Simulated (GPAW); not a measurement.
# Near-edge structure at the Sn K edge of SnS (Fm-3m), part 2 of 3

How does the Sn K edge of SnS (Fm-3m) move when the bonds are compressed or stretched?

GPAW 26.7.0; X-ray absorption from dipole matrix elements to empty bands, plane-wave PAW LDA.

So far. Step 2 (The field without a hole): The mesh shows a gap of 0.88 eV, so the hole is first treated in a charged cell, without the excited electron.

## Step 4: Spectrum with FCH, Sn atom 1

The holes are 5.8 Å apart. In GPAW the data set carries the hole's charge, so charge=0 means a charged cell and charge=-1 a neutral one. The excited electron is left out and a uniform background balances the charge. After the field has converged, empty bands are computed with the density fixed and the dipole matrix elements are summed.

The absorber has 6 S at 2.90 Å (octahedral, site symmetry m-3m).

The input, xas.py:

```python
import numpy as np
from ase import Atoms
from ase.parallel import parprint, paropen
from gpaw import GPAW, PW, FermiDirac, Mixer, MixerDif, setup_paths
from gpaw.test import gen
setup_paths.insert(0, '.')
gen('Sn', name='fch1s', xcname='LDA', corehole=(1, 0, 1), write_xml=True)
from gpaw.mpi import world
world.barrier()

atoms = Atoms('Sn4S4',
    cell=[[0, -5.8, 0],
     [-5.8, 0, 0],
     [0, 0, -5.8]],
    scaled_positions=[[0.5, 0.5, 0.5],
     [0, 0.5, 0],
     [0.5, 0, 0],
     [0, 0, 0.5],
     [0, 0, 0],
     [0.5, 0, 0.5],
     [0, 0.5, 0.5],
     [0.5, 0.5, 0]],
    pbc=True)
atoms.calc = calc = GPAW(legacy_gpaw=True, mode=PW(430, force_complex_dtype=True), xc='LDA', setups={0: 'fch1s'},
    kpts={'size': (3, 3, 3), 'gamma': True}, occupations=FermiDirac(0.02),
    charge=0, mixer=Mixer(0.1, 5, 50), maxiter=150,
    convergence={'density': 0.0001, 'eigenstates': 1e-6}, txt='scf.txt')
energy = atoms.get_potential_energy() + calc.get_reference_energy()
ef = calc.get_fermi_level()
out = dict(energy=energy, fermi=ef, forces=atoms.get_forces().tolist())
parprint(f'all-electron energy {energy:.4f} eV, Fermi level {ef:.4f} eV')
ev = np.array([[calc.get_eigenvalues(k, s) for k in range(len(calc.get_ibz_k_points()))] for s in range(calc.get_number_of_spins())])
out['homo'], out['lumo'], out['counts'] = ev[ev < ef].max(), ev[ev > ef].min(), sorted(set((ev < ef).sum((0, 2)).tolist()))
out['filled'] = (ev[:, 0] < ef).sum(1).tolist()

from ase.units import Ha
from gpaw.xas import dipole_matrix_elements
nb = int(calc.get_number_of_electrons() / 2) + 119
top, nb = nb, nb + 8 + nb // 12
nscf = calc.fixed_density(kpts={'size': (4, 4, 4), 'gamma': True}, nbands=nb,
    convergence={'bands': top, 'eigenstates': 5e-3}, maxiter=60, txt='nscf.txt')
cell = atoms.cell.array
ops = [cell.T @ U.T @ np.linalg.inv(cell.T) for U in nscf.wfs.kd.symmetry.op_scc]
filled = [40]  # bands filled in the ground state, by spin
E = np.arange(-6, 34, 0.1)
fwhm = np.interp(E, [4, 25], [8.49, 8.49])
Y, X, zero, highest = 0, 0, 1e9, 1e9
for spin in range(nscf.get_number_of_spins()):
    wfs = nscf.wfs
    mine = wfs.bd.get_slice()  # this rank's bands
    A = dipole_matrix_elements(wfs.setups[0])
    eps = np.zeros((wfs.kd.nibzkpts, nb))
    d = np.zeros((3, A.shape[1], wfs.kd.nibzkpts, nb), complex)
    for kpt in wfs.kpt_u:
        if kpt.s == spin and 0 in kpt.P_ani:
            eps[kpt.k, mine] = kpt.eps_n * Ha
            d[:, :, kpt.k, mine] = (kpt.weight * wfs.nspins / 2) ** 0.5 * np.inner(A, kpt.P_ani[0])
    world.sum(eps)
    world.sum(d)
    T = np.einsum('amkn,bmkn->abkn', d, d.conj()).real
    T = sum(np.einsum('ai,ijkn,bj->abkn', R, T, R) for R in ops) / len(ops)
    empty = np.ones_like(eps, bool) & (np.arange(nb) >= filled[spin])
    zero, highest = min(zero, eps[empty].min()), min(highest, eps[:, top - 1].min())
    lines = [(eps, T, empty)] if spin == 0 else lines + [(eps, T, empty)]
for eps, T, empty in lines:
    f = np.einsum('aakn->akn', T).reshape(3, -1)
    x = eps.ravel() - zero
    w = np.interp(x, E, fwhm) / 2.35482
    g = np.exp(-0.5 * ((E[:, None] - x) / w) ** 2) / (w * (2 * np.pi) ** 0.5)
    Y = Y + (f * empty.ravel()) @ g.T
    X = X + (f * ~empty.ravel()) @ g.T
out.update(E=E.round(2).tolist(), xas=Y.tolist(), xes=X.tolist(), zero=zero, valid=highest - zero, nk=len(eps), nb=nb)
for i in range(0, len(E), 10):
    parprint(f'{E[i]:7.2f}', *(f'{v:10.3e}' for v in Y[:, i]))
import json
with paropen('out.json', 'w') as f:
    json.dump(out, f)
```

Run with:

```
$ OMP_NUM_THREADS=1 mpirun -n 4 gpaw python xas.py
```

Numbers of over 12 decimals in the logs are rounded to 6 here.

The log of the run:

```text
Input parameters:
  convergence: {density: 0.0001,
                eigenstates: 1e-06}
  kpts: {gamma: True,
         size: (3, 3, 3)}
  maxiter: 150
  mixer: {backend: pulay,
          beta: 0.1,
          method: separate,
          nmaxold: 5,
          weight: 50}
  mode: {ecut: 430.0,
         force_complex_dtype: True,
         name: pw}
  occupations: {fixmagmom: False,
                name: fermi-dirac,
                width: 0.02}
  setups: {0: fch1s}

Initialize ...

[... PAW data sets ...]

Reference energy: -685496.165296  # eV

Spin-paired calculation

[... convergence settings ...]
Symmetries present (total): 48
  [... symmetry matrices ...]

27 k-points: 3 x 3 x 3 Monkhorst-Pack grid
4 k-points in the irreducible part of the Brillouin zone
       k-points in crystal coordinates                weights
   0:     0.00000000    0.00000000    0.00000000          1/27
   1:     0.33333333    0.00000000    0.00000000          6/27
   2:     0.33333333    0.33333333    0.00000000         12/27
   3:     0.33333333    0.33333333    0.33333333          8/27

Wave functions: Plane wave expansion
  Cutoff energy: 430.000 eV
  Number of coefficients (min, max): 3911, 3972
  Pulay-stress correction: 0.000000 eV/Ang^3 (de/decut=0.000000)
  Using FFTW library
  Wavefunction extrapolation:
    Improved wavefunction reuse through dual PAW basis

Occupation numbers: Fermi-Dirac:
  width: 0.0200  # eV

Eigensolver
   Davidson(niter=2)

Densities:
  Coarse grid: 28*28*28 grid
  Fine grid: 56*56*56 grid
  Total Charge: 1.000000

Density mixing:
  Method: separate
  Backend: pulay
  Linear mixing parameter: 0.1
  old densities: 5
  Width of damping distribution: 1.1
  Damping of long wavelength oscillations: 50

[... Hamiltonian set-up ...]
Number of atoms: 8
Number of atomic orbitals: 52
Number of bands in calculation: 52
Number of valence electrons: 80
Bands to converge: occupied

... initialized

Initializing position-dependent things.

Density initialized from atomic densities
Creating initial wave functions:
  52 bands from LCAO basis set

         Sn     S

       S      Sn

         S      Sn

       Sn     S

Atomic positions and initial magnetic moments

Positions:
   0 Sn    -2.900000   -2.900000   -2.900000    ( 0.0000,  0.0000,  0.0000)
   1 Sn    -2.900000    0.000000    0.000000    ( 0.0000,  0.0000,  0.0000)
   2 Sn     0.000000   -2.900000    0.000000    ( 0.0000,  0.0000,  0.0000)
   3 Sn     0.000000    0.000000   -2.900000    ( 0.0000,  0.0000,  0.0000)
   4 S      0.000000    0.000000    0.000000    ( 0.0000,  0.0000,  0.0000)
   5 S      0.000000   -2.900000   -2.900000    ( 0.0000,  0.0000,  0.0000)
   6 S     -2.900000    0.000000   -2.900000    ( 0.0000,  0.0000,  0.0000)
   7 S     -2.900000   -2.900000    0.000000    ( 0.0000,  0.0000,  0.0000)

Unit cell:
           periodic     x           y           z      points  spacing
  1. axis:    yes    0.000000   -5.800000    0.000000    28     0.2071
  2. axis:    yes   -5.800000    0.000000    0.000000    28     0.2071
  3. axis:    yes    0.000000    0.000000   -5.800000    28     0.2071

  Lengths:   5.800000   5.800000   5.800000
  Angles:   90.000000  90.000000  90.000000

Effective grid spacing dv^(1/3) = 0.2071

iter:   1   -56.328959
iter:   2   -55.868273   -1.36  -1.29
iter:   3   -55.190081   -1.92  -1.38
iter:   4   -55.138366   -2.76  -1.66
iter:   5   -55.109650   -3.09  -1.81
iter:   6   -55.108592c  -3.50  -2.35
iter:   7   -55.102621c  -4.07  -2.57
iter:   8   -55.102632c  -5.15  -3.11
iter:   9   -55.102436c  -5.65  -3.24
iter:  10   -55.102427c  -6.60c -3.50
iter:  11   -55.102419c  -6.23c -3.59
iter:  12   -55.102422c  -6.81c -4.10c

Converged after 12 iterations.

Dipole moment: (-0.000000, -0.000000, -0.000000) |e|*Ang

Energy contributions relative to reference atoms: (reference = -685496.165296)

Kinetic:         -6.209688
Potential:      -18.038053
External:        +0.000000
XC:             -31.387323
Entropy (-ST):   -0.000000
Local:           +0.532641
SIC:             +0.000000
--------------------------
Free energy:    -55.102422
Extrapolated:   -55.102422

Showing only first 2 kpts
 Kpt  Band  Eigenvalues  Occupancy
  0    38      3.57859    2.00000
  0    39      3.57859    2.00000
  0    40      9.26880    0.00000
  0    41      9.26880    0.00000

  1    38      4.17977    2.00000
  1    39      4.98547    2.00000
  1    40      6.73878    0.00000
[...]
Fermi level: 5.93141

Gap: 0.786 eV
Transition (v -> c):
  (s=0, k=3, n=39, [0.33, 0.33, 0.33]) -> (s=0, k=3, n=40, [0.33, 0.33, 0.33])
No difference between direct/indirect transitions

Forces in eV/Ang:
  0 Sn   -0.00000    0.00000    0.00000
  1 Sn   -0.00000    0.00000    0.00000
  2 Sn    0.00000    0.00000    0.00000
  3 Sn    0.00000    0.00000    0.00000
  4 S     0.00000    0.00000    0.00000
  5 S     0.00000    0.00000    0.00000
  6 S     0.00000    0.00000    0.00000
  7 S     0.00000    0.00000    0.00000
Scalar-relativistic atomic LDA calculation for Sn (Tin, Z=50)
Core hole in 1s state (1s occupation: 1.0)
750 radial gridpoints.
|------------------------------------------------|
|------------------------------------------------|
[... the atom generator's iteration count ...]

Energy contributions:
-------------------------
Kinetic:    +5276.056261
XC:          -143.890541
Potential: -10225.661103
-------------------------
Total:      -5093.495383

state      eigenvalue         ekin         rmax
-----------------------------------------------
1s^1.0 : -1088.196241  1367.904766        0.019
2s^2.0 :  -167.334963   290.036643        0.105
2p^6.0 :  -152.111082   277.465433        0.083
3s^2.0 :   -33.069662    83.401320        0.303
3p^6.0 :   -27.833859    78.099019        0.294
3d^10.0:   -19.332510    71.560928        0.244
4s^2.0 :    -5.688765    22.953194        0.727
4p^6.0 :    -4.044466    19.741147        0.763
4d^10.0:    -1.556882    13.630167        0.846
5s^2.0 :    -0.761474     3.525616        1.879
5p^2.0 :    -0.450294     2.286700        2.241
-----------------------------------------------
(units: Bohr and Hartree)

Generating PAW setup
Kinetic energy of the core from tauc = 5260.686108729569
Cutoffs:
rc(s)=2.270
rc(p)=2.400
rc(d)=2.240
rc(vbar)=2.250
rc(comp)=2.260
rc(nct)=2.400

Kinetic energy of the core states: 5128.129960
Charge: 1.0
Core electrons: 35.0
Valence electrons: 14.0
Pseudo-core charge: 0.221958
Shape function alpha=1.958
Pseudo-electron charge 6.372038
state    eigenvalue         norm
--------------------------------
5s(2) :    -0.761474     1.228420
*s    :     0.238526
5p(2) :    -0.450294     1.048618
*p    :     0.549706
4d(10):    -1.556882     0.159600
*d    :    -0.556882
--------------------------------

Diagonalizing with gridspacing h=0.050

state   all-electron     PAW
-------------------------------
5s:      -0.761474    -0.762236
5p:      -0.450294    -0.451667
4d:      -1.556882    -1.557625
*f:                   -0.025424
-------------------------------
all-electron energy -685551.2677 eV, Fermi level 5.9314 eV
[...]
31.00  1.559e-08  1.559e-08  1.559e-08
  32.00  1.545e-08  1.545e-08  1.545e-08
  33.00  1.513e-08  1.513e-08  1.513e-08
```

The job ended after 29 s (4 MPI ranks of Intel Xeon Platinum 8488C (Sapphire Rapids), shared host; peak memory 0.28 GiB).

The Sn K spectrum, Sn atom 1, full core hole (charged cell) (energy from the lowest empty level; intensity scaled to a mean of 1 over the first 20 eV):

```csv
E (eV),intensity
-2.0,0.77
-0.5,1.09
1.0,1.34
2.5,1.44
4.0,1.36
5.5,1.17
7.0,0.98
8.5,0.85
10.0,0.81
11.5,0.82
13.0,0.85
14.5,0.87
16.0,0.87
17.5,0.84
19.0,0.81
20.5,0.79
22.0,0.80
23.5,0.83
25.0,0.87
26.5,0.89
28.0,0.91
29.5,0.92
31.0,0.92
```

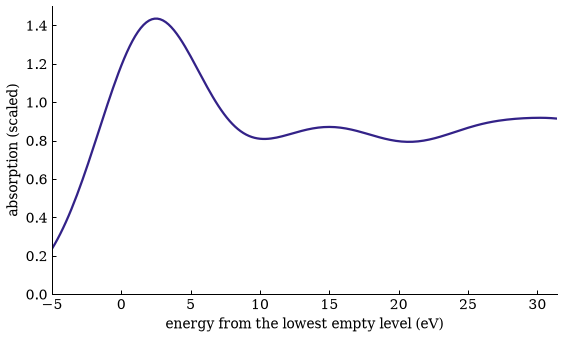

The Sn K edge, Sn atom 1, full core hole (charged cell): main maxima at 2.6 and 15.0 eV.

Main maxima below 27 eV (height): 2.6 eV (1.44) and 15.0 eV (0.87). A K edge sees empty p states on the absorber.

The energy difference (zero at 29256 eV) isn't read as a photon energy: for so heavy an absorber the terms left out (the hole's spin, the functional's error) amount to tens of eV or more.

## Step 5: Supercell without a hole, the energy reference

The cell changes for the next run, so it gets a reference energy of its own.

The cell differs from the one that the last finished run ended in (a 5.800 → 5.682 Å, b 5.800 → 5.682 Å, c 5.800 → 5.682 Å).

The input, scf.py:

```python
import numpy as np
from ase import Atoms
from ase.parallel import parprint, paropen
from gpaw import GPAW, PW, FermiDirac, Mixer, MixerDif, setup_paths
from gpaw.test import gen
setup_paths.insert(0, '.')
gen('Sn', name='nch1s', xcname='LDA', corehole=(1, 0, 0), write_xml=True)
from gpaw.mpi import world
world.barrier()

atoms = Atoms('Sn4S4',
    cell=[[0, -5.68159943, 0],
     [-5.68159943, 0, 0],
     [0, 0, -5.68159943]],
    scaled_positions=[[0.5, 0.5, 0.5],
     [0, 0.5, 0],
     [0.5, 0, 0],
     [0, 0, 0.5],
     [0, 0, 0],
     [0.5, 0, 0.5],
     [0, 0.5, 0.5],
     [0.5, 0.5, 0]],
    pbc=True)
atoms.calc = calc = GPAW(legacy_gpaw=True, mode=PW(430, force_complex_dtype=True), xc='LDA', setups={0: 'nch1s'},
    kpts={'size': (3, 3, 3), 'gamma': True}, occupations=FermiDirac(0.02),
    charge=0, mixer=Mixer(0.1, 5, 50), maxiter=150,
    convergence={'density': 0.0001, 'eigenstates': 1e-6}, txt='scf.txt')
energy = atoms.get_potential_energy() + calc.get_reference_energy()
ef = calc.get_fermi_level()
out = dict(energy=energy, fermi=ef, forces=atoms.get_forces().tolist())
parprint(f'all-electron energy {energy:.4f} eV, Fermi level {ef:.4f} eV')
ev = np.array([[calc.get_eigenvalues(k, s) for k in range(len(calc.get_ibz_k_points()))] for s in range(calc.get_number_of_spins())])
out['homo'], out['lumo'], out['counts'] = ev[ev < ef].max(), ev[ev > ef].min(), sorted(set((ev < ef).sum((0, 2)).tolist()))
out['filled'] = (ev[:, 0] < ef).sum(1).tolist()
import json
with paropen('out.json', 'w') as f:
    json.dump(out, f)
```

Run with:

```
$ OMP_NUM_THREADS=1 mpirun -n 4 gpaw python scf.py
```

The log of the run:

```text
Input parameters:
  convergence: {density: 0.0001,
                eigenstates: 1e-06}
  kpts: {gamma: True,
         size: (3, 3, 3)}
  maxiter: 150
  mixer: {backend: pulay,
          beta: 0.1,
          method: separate,
          nmaxold: 5,
          weight: 50}
  mode: {ecut: 430.0,
         force_complex_dtype: True,
         name: pw}
  occupations: {fixmagmom: False,
                name: fermi-dirac,
[...]
*s    :     0.603157
5p(2) :    -0.142200     1.024228
*p    :     0.857800
4d(10):    -0.952163     0.215312
*d    :     0.047837
--------------------------------

Diagonalizing with gridspacing h=0.050

state   all-electron     PAW
-------------------------------
5s:      -0.396843    -0.397377
5p:      -0.142200    -0.142842
4d:      -0.952163    -0.953074
*f:                    0.066259
-------------------------------
all-electron energy -714802.0870 eV, Fermi level 7.0360 eV
[key lines of the parts left out:]
Converged after 9 iterations.
Dipole moment: (-0.000000, -0.000000, -0.000000) |e|*Ang
Free energy:    -41.403962
Fermi level: 7.03601
```

It took 6.6 s on 4 MPI ranks; peak memory 0.23 GiB; 25 s of CPU time.

Reference energy: -714802.087 eV with the cores included.

## Step 6: Spectrum with FCH, Sn atom 1

Shorter bonds are expected to push antibonding states and scattering resonances up, and longer ones down; the cell is scaled to test that.

Changed against the first core-hole run: volume scale from 1 to 0.94.

xas.py, as its differences from that of step 4:

```diff
@@ -11,5 +11,5 @@
 atoms = Atoms('Sn4S4',
-    cell=[[0, -5.8, 0],
-     [-5.8, 0, 0],
-     [0, 0, -5.8]],
+    cell=[[0, -5.68159943, 0],
+     [-5.68159943, 0, 0],
+     [0, 0, -5.68159943]],
     scaled_positions=[[0.5, 0.5, 0.5],
@@ -37,3 +37,3 @@
 from gpaw.xas import dipole_matrix_elements
-nb = int(calc.get_number_of_electrons() / 2) + 119
+nb = int(calc.get_number_of_electrons() / 2) + 112
 top, nb = nb, nb + 8 + nb // 12
```

Run with:

```
$ OMP_NUM_THREADS=1 mpirun -n 4 gpaw python xas.py
```

The log of the run:

```text
Input parameters:
  convergence: {density: 0.0001,
                eigenstates: 1e-06}
  kpts: {gamma: True,
         size: (3, 3, 3)}
  maxiter: 150
  mixer: {backend: pulay,
          beta: 0.1,
          method: separate,
          nmaxold: 5,
          weight: 50}
  mode: {ecut: 430.0,
         force_complex_dtype: True,
         name: pw}
  occupations: {fixmagmom: False,
                name: fermi-dirac,
[...]
*d    :    -0.556882
--------------------------------

Diagonalizing with gridspacing h=0.050

state   all-electron     PAW
-------------------------------
5s:      -0.761474    -0.762236
5p:      -0.450294    -0.451667
4d:      -1.556882    -1.557625
*f:                   -0.025424
-------------------------------
all-electron energy -685552.2429 eV, Fermi level 6.7591 eV
[...]
32.00  1.488e-08  1.488e-08  1.488e-08
  33.00  1.441e-08  1.441e-08  1.441e-08
[key lines of the parts left out:]
Converged after 12 iterations.
Dipole moment: (-0.000000, -0.000000, -0.000000) |e|*Ang
Free energy:    -56.077642
Fermi level: 6.75906
```

Run time: 26 s. Hardware: 4 MPI ranks; peak memory 0.27 GiB; 1.7 min of CPU time.

```csv
E (eV),first run,this run
-2.0,0.77,0.73
-1.0,0.99,0.95
0.0,1.19,1.15
1.0,1.34,1.31
2.0,1.43,1.40
3.0,1.43,1.41
4.0,1.36,1.36
5.0,1.24,1.25
6.0,1.10,1.13
7.0,0.98,1.01
8.0,0.89,0.91
9.0,0.83,0.85
10.0,0.81,0.82
11.0,0.81,0.82
12.0,0.83,0.83
13.0,0.85,0.85
14.0,0.87,0.86
15.0,0.87,0.87
16.0,0.87,0.87
17.0,0.85,0.85
18.0,0.83,0.83
19.0,0.81,0.80
20.0,0.80,0.78
21.0,0.79,0.77
22.0,0.80,0.77
23.0,0.82,0.78
24.0,0.84,0.80
25.0,0.87,0.83
26.0,0.89,0.85
27.0,0.90,0.87
28.0,0.91,0.88
29.0,0.92,0.89
30.0,0.92,0.89
```

The scaled spectrum changes by 2 % r.m.s. The highest intensity below 24 eV stays at 2.6 eV.

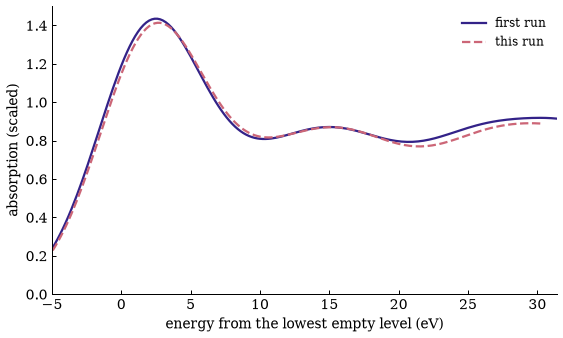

The effect of the change (volume scale from 1 to 0.94).

The photon energy of the zero moves by +0.03 eV.

## Step 7: Reference energy of the supercell

The cell changes for the next run, so it gets a reference energy of its own.

The cell differs from the one that the last finished run ended in (a 5.682 → 5.741 Å, b 5.682 → 5.741 Å, c 5.682 → 5.741 Å).

scf.py, as its differences from that of step 5:

```diff
@@ -11,5 +11,5 @@
 atoms = Atoms('Sn4S4',
-    cell=[[0, -5.68159943, 0],
-     [-5.68159943, 0, 0],
-     [0, 0, -5.68159943]],
+    cell=[[0, -5.74141014, 0],
+     [-5.74141014, 0, 0],
+     [0, 0, -5.74141014]],
     scaled_positions=[[0.5, 0.5, 0.5],
```

Run with:

```
$ OMP_NUM_THREADS=1 mpirun -n 4 gpaw python scf.py
```

The log of the run:

```text
Input parameters:
  convergence: {density: 0.0001,
                eigenstates: 1e-06}
  kpts: {gamma: True,
         size: (3, 3, 3)}
  maxiter: 150
  mixer: {backend: pulay,
          beta: 0.1,
          method: separate,
          nmaxold: 5,
          weight: 50}
  mode: {ecut: 430.0,
         force_complex_dtype: True,
         name: pw}
  occupations: {fixmagmom: False,
                name: fermi-dirac,
[...]
*s    :     0.603157
5p(2) :    -0.142200     1.024228
*p    :     0.857800
4d(10):    -0.952163     0.215312
*d    :     0.047837
--------------------------------

Diagonalizing with gridspacing h=0.050

state   all-electron     PAW
-------------------------------
5s:      -0.396843    -0.397377
5p:      -0.142200    -0.142842
4d:      -0.952163    -0.953074
*f:                    0.066259
-------------------------------
all-electron energy -714802.0342 eV, Fermi level 6.6166 eV
[key lines of the parts left out:]
Converged after 9 iterations.
Dipole moment: (0.000000, -0.000000, -0.000000) |e|*Ang
Free energy:    -41.351210
Fermi level: 6.61658
```

Run time: 6.5 s. Hardware: 4 MPI ranks; peak memory 0.23 GiB.

Reference energy: -714802.034 eV with the cores included.

(Continued in part 3 of 3.)

[Banner, clock and machine lines of the logs are left out without a mark of their own.]

[Logs are printed without paths, hosts, clocks, repeated set-up lines and the standing remarks that a program may print on its own settings, such as how far it seeks lower states.]

[Hosts, paths, dates, database ids (printed as entryN), source tags and the programs' standing remarks are cut or masked in the printed files.]

[Lists of maxima count a maximum above −3 eV only where it reaches 4 % of the highest in the window and stands out from its surroundings by 2 % of it (1.5 % where it reaches 55 %); shoulders and weaker maxima are passed over, and of the rest the first, up to two pre-edge ones and the few strongest are named.]
